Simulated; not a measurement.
**Run report: Cu4O, geometry relaxation (part 4 of 5)**

Continued. System: Cu4O (slab, 15 atoms in the cell). Method: DFT PBE+D3(BJ), scalar-relativistic, plane waves, PAW, no spin polarisation; cutoff 420 eV, 4×4×1 k-mesh, Gaussian smearing of 0.1 eV. The structure derives from an entry of the Crystallography Open Database. The input holds or restrains some coordinates. It belongs to a series of runs on one base structure; here: 1 O3 a cell, upright, over a top Cu site.

Geometry of the input (Å; fractional positions):
```
5.0394  0.0000  0.0000
-2.5197  4.3642  0.0000
0.0000  0.0000  24.3621
Cu 0.3333  0.1667  0.3284
Cu 0.3333  0.6667  0.3284
Cu 0.8333  0.1667  0.3284
Cu 0.8333  0.6667  0.3284
Cu 0.6667  0.3333  0.4134
Cu 0.6667  0.8333  0.4134
Cu 0.1667  0.3333  0.4134
Cu 0.1667  0.8333  0.4134
Cu -0.0000  0.5000  0.4985
Cu 0.0000  0.0000  0.4985
Cu 0.5000  0.5000  0.4985
Cu 0.5000  0.0000  0.4985
O  -0.0026  0.4929  0.6925
O  -0.0560  0.3500  0.6430
O  -0.0000  0.5000  0.6003
```

**Trajectory as extended XYZ, continued**
```
15
Lattice="5.0394 0.0000 0.0000 -2.5197 4.3642 0.0000 0.0000 0.0000 24.3621" Properties=species:S:1:pos:R:3:forces:R:3 step=12 energy=-81198.53917
Cu    1.2598    0.7274    8.0000    0.0079  -0.0180   0.0079
Cu    0.0000    2.9095    8.0000   -0.0378  -0.0240   0.0323
Cu    3.7795    0.7274    8.0000    0.0036  -0.0138  -0.0702
Cu    2.5197    2.9095    8.0000    0.0353  -0.0257   0.0044
Cu    2.5271    1.4243   10.0954   -0.0296  -0.0135  -0.0233
Cu    1.2625    3.6203   10.0869    0.0055   0.0265   0.0234
Cu   -0.0080    1.4244   10.0972    0.0240  -0.0177  -0.0296
Cu   -1.2581    3.6061   10.0728    0.0026   0.0068  -0.0519
Cu   -1.2627    2.0868   12.1894   -0.0233   0.0284   0.0181
Cu   -0.0203   -0.0307   12.1849   -0.0801  -0.0008   0.0384
Cu    1.2621    2.1342   12.0851    0.0006   0.0203  -0.0035
Cu    2.5498   -0.0329   12.1807    0.1124   0.0150   0.0125
O    -1.7204    2.4492   16.0728    0.2083  -0.1769  -0.4988
O    -1.0483    2.1934   15.0755   -0.1827   0.1657   0.4912
O    -1.2445    3.5908   13.3614   -0.0472   0.0279   0.0513
15
Lattice="5.0394 0.0000 0.0000 -2.5197 4.3642 0.0000 0.0000 0.0000 24.3621" Properties=species:S:1:pos:R:3:forces:R:3 step=13 energy=-81198.57289
Cu    1.2598    0.7274    8.0000    0.0044  -0.0097   0.0229
Cu    0.0000    2.9095    8.0000   -0.0366  -0.0163   0.0405
Cu    3.7795    0.7274    8.0000    0.0070  -0.0017  -0.0632
Cu    2.5197    2.9095    8.0000    0.0322  -0.0161   0.0040
Cu    2.5268    1.4401   10.0976   -0.0188  -0.0086  -0.0134
Cu    1.2630    3.6363   10.0869   -0.0002   0.0152   0.0134
Cu   -0.0102    1.4399   10.1004    0.0170  -0.0109  -0.0201
Cu   -1.2584    3.6199   10.0730    0.0058   0.0089  -0.0184
Cu   -1.2652    2.1202   12.2120   -0.0031   0.0079  -0.0048
Cu   -0.0287   -0.0015   12.1892   -0.0363  -0.0100   0.0233
Cu    1.2609    2.1587   12.0838   -0.0041   0.0159   0.0035
Cu    2.5565   -0.0044   12.1797    0.0225  -0.0148   0.0220
O    -1.7990    2.2960   15.9711    0.0148  -0.0768  -0.1589
O    -1.0024    2.2025   15.0476    0.0003   0.0558   0.1024
O    -1.2479    3.6376   13.3647   -0.0045   0.0608   0.0450
15
Lattice="5.0394 0.0000 0.0000 -2.5197 4.3642 0.0000 0.0000 0.0000 24.3621" Properties=species:S:1:pos:R:3:forces:R:3 step=14 energy=-81198.59304
Cu    1.2598    0.7274    8.0000    0.0013  -0.0052   0.0371
Cu    0.0000    2.9095    8.0000   -0.0378  -0.0103   0.0469
Cu    3.7795    0.7274    8.0000    0.0090   0.0096  -0.0574
Cu    2.5197    2.9095    8.0000    0.0322  -0.0076   0.0050
Cu    2.5263    1.4523   10.0992   -0.0121   0.0007  -0.0120
Cu    1.2629    3.6485   10.0867   -0.0030   0.0028   0.0053
Cu   -0.0124    1.4518   10.1028    0.0147  -0.0011  -0.0145
Cu   -1.2588    3.6307   10.0732    0.0049   0.0038   0.0044
Cu   -1.2676    2.1464   12.2294    0.0039   0.0155   0.0070
Cu   -0.0368    0.0212   12.1925   -0.0145  -0.0152   0.0089
Cu    1.2590    2.1773   12.0834   -0.0028   0.0151   0.0066
Cu    2.5612    0.0175   12.1771   -0.0230  -0.0247   0.0186
O    -1.8275    2.1419   15.8468    0.3736  -0.0937  -0.5026
O    -0.9746    2.1428   14.9571   -0.3767   0.0540   0.4263
O    -1.2488    3.6836   13.3641    0.0307   0.0562   0.0202
15
Lattice="5.0394 0.0000 0.0000 -2.5197 4.3642 0.0000 0.0000 0.0000 24.3621" Properties=species:S:1:pos:R:3:forces:R:3 step=15 energy=-81198.61163
Cu    1.2598    0.7274    8.0000   -0.0029  -0.0047   0.0442
Cu    0.0000    2.9095    8.0000   -0.0383  -0.0051   0.0555
Cu    3.7795    0.7274    8.0000    0.0137   0.0157  -0.0510
Cu    2.5197    2.9095    8.0000    0.0307   0.0000   0.0065
Cu    2.5252    1.4599   10.0994    0.0096   0.0072   0.0152
Cu    1.2626    3.6557   10.0884   -0.0014   0.0059   0.0066
Cu   -0.0110    1.4587   10.1031   -0.0064   0.0001   0.0078
Cu   -1.2584    3.6374   10.0751    0.0026  -0.0031   0.0184
Cu   -1.2663    2.1653   12.2400    0.0201   0.0461   0.0503
Cu   -0.0414    0.0349   12.1977    0.0293  -0.0274   0.0162
Cu    1.2585    2.1908   12.0871    0.0002   0.0026  -0.0011
Cu    2.5625    0.0321   12.1790   -0.0351  -0.0133   0.0016
O    -1.8703    1.9945   15.7287    0.6947   0.0537  -0.6732
O    -0.9455    2.1474   14.9172   -0.7079  -0.1219   0.5646
O    -1.2442    3.7160   13.3749   -0.0082   0.0441  -0.0625
15
Lattice="5.0394 0.0000 0.0000 -2.5197 4.3642 0.0000 0.0000 0.0000 24.3621" Properties=species:S:1:pos:R:3:forces:R:3 step=16 energy=-81198.63936
Cu    1.2598    0.7274    8.0000   -0.0043  -0.0030   0.0589
Cu    0.0000    2.9095    8.0000   -0.0378  -0.0025   0.0644
Cu    3.7795    0.7274    8.0000    0.0165   0.0227  -0.0445
Cu    2.5197    2.9095    8.0000    0.0309   0.0047   0.0102
Cu    2.5270    1.4663   10.1019    0.0035   0.0098  -0.0069
Cu    1.2631    3.6620   10.0897   -0.0046  -0.0061  -0.0110
Cu   -0.0107    1.4639   10.1047   -0.0002   0.0067  -0.0070
Cu   -1.2574    3.6423   10.0768    0.0053  -0.0017   0.0013
Cu   -1.2635    2.1787   12.2425    0.0257  -0.0196   0.0498
Cu   -0.0407    0.0441   12.1962   -0.0393   0.0072  -0.0161
Cu    1.2597    2.2004   12.0873   -0.0007   0.0091  -0.0033
Cu    2.5626    0.0439   12.1773    0.0052  -0.0064  -0.0198
O    -1.8900    1.8560   15.5995    0.2813   0.0198  -0.2733
O    -0.9513    2.0888   14.8371   -0.2957  -0.1145   0.1697
O    -1.2465    3.7340   13.3663    0.0146   0.0734   0.0289
15
Lattice="5.0394 0.0000 0.0000 -2.5197 4.3642 0.0000 0.0000 0.0000 24.3621" Properties=species:S:1:pos:R:3:forces:R:3 step=17 energy=-81198.67213
Cu    1.2598    0.7274    8.0000   -0.0046  -0.0047   0.0759
Cu    0.0000    2.9095    8.0000   -0.0393   0.0020   0.0606
Cu    3.7795    0.7274    8.0000    0.0168   0.0351  -0.0451
Cu    2.5197    2.9095    8.0000    0.0348   0.0124   0.0038
Cu    2.5290    1.4761   10.1023    0.0047   0.0116  -0.0112
Cu    1.2629    3.6694   10.0875    0.0009  -0.0108  -0.0079
Cu   -0.0108    1.4723   10.1048    0.0015   0.0117  -0.0024
Cu   -1.2563    3.6491   10.0780   -0.0051  -0.0016   0.0216
Cu   -1.2595    2.1946   12.2580   -0.0165   0.0278   0.0858
Cu   -0.0460    0.0608   12.1952    0.0143  -0.0306   0.0066
Cu    1.2608    2.2149   12.0863    0.0125   0.0125  -0.0156
Cu    2.5646    0.0604   12.1732   -0.0233  -0.0363  -0.0152
O    -1.8995    1.7180   15.4620    0.0285  -0.0655  -0.1012
O    -0.9718    1.9671   14.6945   -0.0351  -0.0465   0.0090
O    -1.2439    3.7718   13.3694    0.0101   0.0833  -0.0649
15
Lattice="5.0394 0.0000 0.0000 -2.5197 4.3642 0.0000 0.0000 0.0000 24.3621" Properties=species:S:1:pos:R:3:forces:R:3 step=18 energy=-81198.70393
Cu    1.2598    0.7274    8.0000   -0.0071  -0.0094   0.0996
Cu    0.0000    2.9095    8.0000   -0.0428   0.0060   0.0585
Cu    3.7795    0.7274    8.0000    0.0185   0.0467  -0.0484
Cu    2.5197    2.9095    8.0000    0.0397   0.0193  -0.0079
Cu    2.5319    1.4846   10.1014    0.0099   0.0062  -0.0126
Cu    1.2632    3.6737   10.0837    0.0014  -0.0009  -0.0069
Cu   -0.0113    1.4799   10.1059   -0.0036   0.0075  -0.0001
Cu   -1.2565    3.6537   10.0823   -0.0088   0.0020   0.0155
Cu   -1.2588    2.2106   12.2842   -0.0224   0.0123   0.0708
Cu   -0.0491    0.0719   12.1923   -0.0358  -0.0033  -0.0199
Cu    1.2633    2.2267   12.0824    0.0085   0.0076  -0.0127
Cu    2.5654    0.0705   12.1627    0.0460  -0.0095  -0.0581
O    -1.9164    1.5766   15.3289   -0.0313  -0.0732  -0.0581
O    -0.9812    1.8772   14.5841    0.0331  -0.0501  -0.0158
O    -1.2397    3.8183   13.3633   -0.0055   0.0388  -0.0035
15
Lattice="5.0394 0.0000 0.0000 -2.5197 4.3642 0.0000 0.0000 0.0000 24.3621" Properties=species:S:1:pos:R:3:forces:R:3 step=19 energy=-81198.73047
Cu    1.2598    0.7274    8.0000   -0.0114  -0.0148   0.1183
Cu    0.0000    2.9095    8.0000   -0.0485   0.0104   0.0504
Cu    3.7795    0.7274    8.0000    0.0226   0.0579  -0.0677
Cu    2.5197    2.9095    8.0000    0.0451   0.0269  -0.0332
Cu    2.5362    1.4916   10.0970   -0.0041   0.0044  -0.0081
Cu    1.2637    3.6765   10.0764    0.0001  -0.0058  -0.0097
Cu   -0.0132    1.4867   10.1058    0.0027   0.0042  -0.0003
Cu   -1.2583    3.6574   10.0863   -0.0046   0.0089   0.0096
Cu   -1.2604    2.2221   12.3155   -0.0042   0.0581   0.0393
Cu   -0.0575    0.0801   12.1848    0.0629  -0.0199   0.0318
Cu    1.2661    2.2337   12.0746    0.0011  -0.0112   0.0051
Cu    2.5730    0.0759   12.1423   -0.0786  -0.0406   0.0165
O    -1.9390    1.4257   15.2076    0.0170  -0.0387  -0.0578
O    -0.9820    1.7740   14.5030   -0.0213  -0.0746   0.0152
O    -1.2365    3.8562   13.3610    0.0213   0.0349  -0.1094
15
Lattice="5.0394 0.0000 0.0000 -2.5197 4.3642 0.0000 0.0000 0.0000 24.3621" Properties=species:S:1:pos:R:3:forces:R:3 step=20 energy=-81198.74897
Cu    1.2598    0.7274    8.0000   -0.0137  -0.0195   0.1304
Cu    0.0000    2.9095    8.0000   -0.0515   0.0136   0.0433
Cu    3.7795    0.7274    8.0000    0.0237   0.0627  -0.0799
Cu    2.5197    2.9095    8.0000    0.0463   0.0304  -0.0590
Cu    2.5376    1.4946   10.0928    0.0008   0.0005  -0.0043
Cu    1.2635    3.6747   10.0704    0.0067   0.0031   0.0054
Cu   -0.0147    1.4894   10.1064   -0.0092  -0.0042   0.0005
Cu   -1.2610    3.6591   10.0889   -0.0069   0.0023  -0.0215
Cu   -1.2599    2.2293   12.3391   -0.0116  -0.0712  -0.0269
Cu   -0.0545    0.0785   12.1824   -0.1081   0.0396  -0.0320
Cu    1.2689    2.2313   12.0717    0.0099   0.0118  -0.0074
Cu    2.5703    0.0691   12.1233    0.1572   0.0700  -0.1148
O    -1.9657    1.2633   15.1011   -0.0157  -0.0196   0.0012
O    -0.9873    1.6304   14.4274    0.0180  -0.0767  -0.0112
O    -1.2230    3.8798   13.3392   -0.0466  -0.0429   0.1771
15
Lattice="5.0394 0.0000 0.0000 -2.5197 4.3642 0.0000 0.0000 0.0000 24.3621" Properties=species:S:1:pos:R:3:forces:R:3 step=21 energy=-81198.76495
Cu    1.2598    0.7274    8.0000   -0.0152  -0.0219   0.1288
Cu    0.0000    2.9095    8.0000   -0.0518   0.0176   0.0411
Cu    3.7795    0.7274    8.0000    0.0247   0.0584  -0.0921
Cu    2.5197    2.9095    8.0000    0.0447   0.0320  -0.0855
Cu    2.5382    1.4943   10.0883   -0.0166  -0.0060  -0.0084
Cu    1.2649    3.6712   10.0670   -0.0005  -0.0064  -0.0081
Cu   -0.0185    1.4873   10.1081    0.0045  -0.0043   0.0093
Cu   -1.2643    3.6581   10.0878    0.0064   0.0069   0.0057
Cu   -1.2628    2.2156   12.3552    0.0225   0.0746   0.0107
Cu   -0.0619    0.0706   12.1881    0.0604  -0.0052   0.0294
Cu    1.2723    2.2249   12.0670   -0.0104  -0.0087   0.0046
Cu    2.5794    0.0616   12.1063   -0.0998  -0.0251  -0.0141
O    -1.9866    1.1076   15.0237    0.0689   0.0309  -0.0084
O    -0.9853    1.4486   14.3589   -0.0606  -0.0932   0.0205
O    -1.2179    3.8751   13.3430    0.0224  -0.0494  -0.0321
15
Lattice="5.0394 0.0000 0.0000 -2.5197 4.3642 0.0000 0.0000 0.0000 24.3621" Properties=species:S:1:pos:R:3:forces:R:3 step=22 energy=-81198.77523
Cu    1.2598    0.7274    8.0000   -0.0216  -0.0266   0.1165
Cu    0.0000    2.9095    8.0000   -0.0560   0.0160   0.0468
Cu    3.7795    0.7274    8.0000    0.0221   0.0471  -0.0934
Cu    2.5197    2.9095    8.0000    0.0439   0.0286  -0.0973
Cu    2.5326    1.4874   10.0843    0.0002  -0.0071  -0.0004
Cu    1.2630    3.6624   10.0650    0.0021   0.0052  -0.0041
Cu   -0.0234    1.4789   10.1130   -0.0020  -0.0082   0.0080
Cu   -1.2687    3.6517   10.0880   -0.0044  -0.0060  -0.0027
Cu   -1.2645    2.1994   12.3646    0.0264  -0.0123   0.0049
Cu   -0.0630    0.0520   12.2004    0.0136  -0.0143   0.0151
Cu    1.2695    2.2112   12.0664    0.0042  -0.0013   0.0040
Cu    2.5695    0.0428   12.0914   -0.0362   0.0331  -0.0248
O    -1.9669    1.0293   15.0106    0.1529   0.0153  -0.0791
O    -0.9622    1.2653   14.2979   -0.1469  -0.0260   0.0832
O    -1.2078    3.8477   13.3425    0.0016  -0.0437   0.0233
15
Lattice="5.0394 0.0000 0.0000 -2.5197 4.3642 0.0000 0.0000 0.0000 24.3621" Properties=species:S:1:pos:R:3:forces:R:3 step=23 energy=-81198.78139
Cu    1.2598    0.7274    8.0000   -0.0436  -0.0336   0.1317
Cu    0.0000    2.9095    8.0000   -0.0599  -0.0083   0.0999
Cu    3.7795    0.7274    8.0000    0.0350   0.0394  -0.0660
Cu    2.5197    2.9095    8.0000    0.0387   0.0299  -0.1108
Cu    2.5243    1.4766   10.0760   -0.0009  -0.0104   0.0210
Cu    1.2608    3.6545   10.0699   -0.0070  -0.0029   0.0105
Cu   -0.0288    1.4594   10.1387    0.0012   0.0001  -0.0412
Cu   -1.2774    3.6372   10.0889    0.0022   0.0123   0.0255
Cu   -1.2630    2.1726   12.3601   -0.0046  -0.0023  -0.0295
Cu   -0.0595    0.0315   12.2686    0.0187   0.0250  -0.0369
Cu    1.2722    2.2076   12.0686    0.0054   0.0004   0.0057
Cu    2.5518    0.0405   12.0792    0.0268   0.0000   0.0066
O    -1.8477    0.8696   15.0276   -0.0104  -0.0234   0.0222
O    -0.8920    1.1988   14.2919    0.0553  -0.0009  -0.0284
O    -1.1696    3.7919   13.3635   -0.0567  -0.0244  -0.0107
15
Lattice="5.0394 0.0000 0.0000 -2.5197 4.3642 0.0000 0.0000 0.0000 24.3621" Properties=species:S:1:pos:R:3:forces:R:3 step=24 energy=-81198.78862
Cu    1.2598    0.7274    8.0000   -0.0472  -0.0432   0.1220
Cu    0.0000    2.9095    8.0000   -0.0648  -0.0121   0.1078
Cu    3.7795    0.7274    8.0000    0.0360   0.0302  -0.0752
Cu    2.5197    2.9095    8.0000    0.0398   0.0274  -0.1173
Cu    2.5214    1.4660   10.0722    0.0072   0.0050   0.0011
Cu    1.2596    3.6470   10.0699   -0.0016  -0.0069  -0.0089
Cu   -0.0292    1.4480   10.1346    0.0079   0.0116  -0.0368
Cu   -1.2804    3.6296   10.0898   -0.0008  -0.0019  -0.0069
Cu   -1.2628    2.1490   12.3325   -0.0086   0.0027  -0.0132
Cu   -0.0525    0.0187   12.2779   -0.0189   0.0377  -0.0065
Cu    1.2754    2.2008   12.0630   -0.0053  -0.0005   0.0089
Cu    2.5453    0.0314   12.0709    0.0064  -0.0385   0.1128
O    -1.6964    0.7469   15.0364    0.2074   0.0685  -0.2043
O    -0.7900    1.1380   14.2580   -0.1641  -0.0875   0.1530
O    -1.1642    3.7437   13.3567    0.0066   0.0073  -0.0365
15
Lattice="5.0394 0.0000 0.0000 -2.5197 4.3642 0.0000 0.0000 0.0000 24.3621" Properties=species:S:1:pos:R:3:forces:R:3 step=25 energy=-81198.79642
Cu    1.2598    0.7274    8.0000   -0.0384  -0.0504   0.1129
Cu    0.0000    2.9095    8.0000   -0.0660  -0.0056   0.1047
Cu    3.7795    0.7274    8.0000    0.0348   0.0239  -0.0870
Cu    2.5197    2.9095    8.0000    0.0425   0.0240  -0.1151
Cu    2.5246    1.4587   10.0741    0.0011  -0.0032   0.0124
Cu    1.2610    3.6426   10.0707    0.0018   0.0035   0.0117
Cu   -0.0239    1.4446   10.1220    0.0103   0.0021   0.0058
Cu   -1.2786    3.6262   10.0902    0.0050   0.0080   0.0060
Cu   -1.2617    2.1352   12.3099   -0.0120   0.0104  -0.0403
Cu   -0.0469    0.0169   12.2766    0.0006  -0.0057  -0.0001
Cu    1.2790    2.1958   12.0622    0.0087  -0.0021  -0.0285
Cu    2.5477    0.0205   12.0887   -0.0363  -0.0318   0.0378
O    -1.5435    0.6382   14.9973   -0.1105  -0.0740   0.0875
O    -0.6869    1.0775   14.1980    0.1297   0.0871  -0.0696
O    -1.1672    3.7083   13.3551    0.0281   0.0138  -0.0376
15
Lattice="5.0394 0.0000 0.0000 -2.5197 4.3642 0.0000 0.0000 0.0000 24.3621" Properties=species:S:1:pos:R:3:forces:R:3 step=26 energy=-81198.79751
Cu    1.2598    0.7274    8.0000   -0.0329  -0.0492   0.1019
Cu    0.0000    2.9095    8.0000   -0.0594  -0.0065   0.1018
Cu    3.7795    0.7274    8.0000    0.0437   0.0250  -0.0987
Cu    2.5197    2.9095    8.0000    0.0435   0.0239  -0.1200
Cu    2.5316    1.4562   10.0719    0.0117  -0.0086  -0.0141
Cu    1.2677    3.6447   10.0714    0.0069   0.0147  -0.0092
Cu   -0.0137    1.4449   10.1161   -0.0134  -0.0084  -0.0255
Cu   -1.2723    3.6282   10.0877   -0.0011   0.0039  -0.0027
Cu   -1.2577    2.1324   12.2748   -0.0154   0.0059   0.0158
Cu   -0.0365    0.0238   12.2793    0.0132  -0.0223   0.0245
Cu    1.2897    2.1981   12.0468    0.0010  -0.0017   0.0435
Cu    2.5509    0.0157   12.0947    0.0577   0.0339  -0.0173
O    -1.4410    0.5790   14.9900    0.1187   0.0827  -0.1407
O    -0.6155    1.0823   14.1840   -0.1277  -0.0831   0.1265
O    -1.1539    3.6876   13.3438   -0.0477  -0.0102   0.0147
15
Lattice="5.0394 0.0000 0.0000 -2.5197 4.3642 0.0000 0.0000 0.0000 24.3621" Properties=species:S:1:pos:R:3:forces:R:3 step=27 energy=-81198.79870
Cu    1.2598    0.7274    8.0000   -0.0305  -0.0485   0.1053
Cu    0.0000    2.9095    8.0000   -0.0569  -0.0035   0.1049
Cu    3.7795    0.7274    8.0000    0.0434   0.0237  -0.0961
Cu    2.5197    2.9095    8.0000    0.0461   0.0245  -0.1133
Cu    2.5339    1.4574   10.0731   -0.0029   0.0011   0.0020
Cu    1.2711    3.6450   10.0727   -0.0036  -0.0024   0.0034
Cu   -0.0131    1.4457   10.1158    0.0027   0.0033   0.0012
Cu   -1.2692    3.6300   10.0890    0.0035  -0.0011  -0.0037
Cu   -1.2557    2.1359   12.2807    0.0021   0.0036  -0.0008
Cu   -0.0347    0.0220   12.2783   -0.0028   0.0018   0.0001
Cu    1.2893    2.1960   12.0569    0.0029   0.0025  -0.0110
Cu    2.5589    0.0190   12.0966   -0.0103  -0.0048   0.0052
O    -1.4804    0.5973   14.9899   -0.0026  -0.0016   0.0001
O    -0.6365    1.0845   14.2009    0.0022   0.0020  -0.0029
O    -1.1570    3.6944   13.3462    0.0072  -0.0006   0.0050
15
Lattice="5.0394 0.0000 0.0000 -2.5197 4.3642 0.0000 0.0000 0.0000 24.3621" Properties=species:S:1:pos:R:3:forces:R:3 step=28 energy=-81198.79870
Cu    1.2598    0.7274    8.0000   -0.0305  -0.0485   0.1054
Cu    0.0000    2.9095    8.0000   -0.0570  -0.0035   0.1049
Cu    3.7795    0.7274    8.0000    0.0434   0.0237  -0.0964
Cu    2.5197    2.9095    8.0000    0.0461   0.0245  -0.1133
Cu    2.5339    1.4574   10.0731   -0.0029   0.0011   0.0021
Cu    1.2711    3.6450   10.0727   -0.0037  -0.0024   0.0034
Cu   -0.0131    1.4457   10.1158    0.0027   0.0033   0.0013
Cu   -1.2692    3.6300   10.0890    0.0035  -0.0011  -0.0037
Cu   -1.2557    2.1359   12.2807    0.0021   0.0035  -0.0009
Cu   -0.0347    0.0220   12.2783   -0.0029   0.0018   0.0000
Cu    1.2893    2.1960   12.0569    0.0029   0.0025  -0.0110
Cu    2.5589    0.0190   12.0966   -0.0102  -0.0048   0.0050
O    -1.4804    0.5973   14.9899   -0.0031  -0.0017   0.0005
O    -0.6365    1.0845   14.2009    0.0022   0.0019  -0.0028
O    -1.1570    3.6944   13.3462    0.0072  -0.0005   0.0055
```

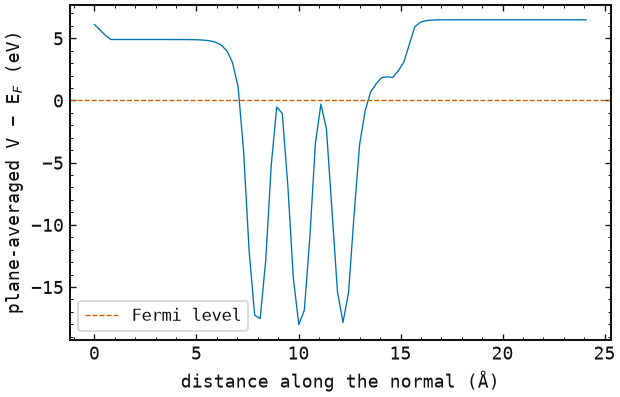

Figure 1. Plane average of the electrostatic potential energy of an electron across the cell, from the Fermi level. The vacuum level lies 6.49 eV above the Fermi level on the upper side and 4.90 eV on the lower.

The PBE+D3(BJ) relaxation behind this (15 atoms in its input) needed 20 min (wall time) on 4 threads of Arm Neoverse V1, with a peak memory of 2 GiB. Launch command: `dft run input.yaml --threads 4 --pin off --max-ram 10240MiB --backend cpu --events-out ev --progress --plain --runs-dir out`. The host was shared, so the time is rough. The program was a development build.
